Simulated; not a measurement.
# Migration path: V_O in SnO₂

An O vacancy in SnO₂ (P4₂/mnm), in a supercell of 72 atoms with charge +2. A path for an O atom between two relaxed sites was found by the nudged elastic band method with three images, the highest of which climbs to the saddle (PBEsol). Points are images; the line only guides the eye.

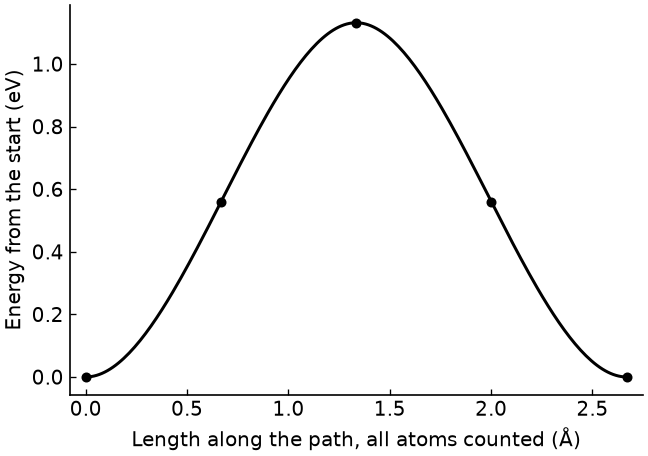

The barrier is 1.13 eV, the same both ways to within 0.01 eV. At the highest image the moving O atom is 1.86 Å from its nearest neighbour, a Sn atom, against 2.01 Å at the start. With an assumed attempt frequency of 10¹³ per second, that means about 39 hops per second at 500 K. No image-charge correction is applied; it largely cancels along a path at fixed charge.

Values given without a source come from calculations.

Cost of the run (nudged elastic band, PBEsol, Sn24O47, 71 atoms, charge +2, k-mesh 1×1×1, cutoff 420 eV): 9.2 s of wall time on 1 × NVIDIA GB200 (shared by up to 2 runs) with 32 threads of Arm Neoverse V2, shared host.
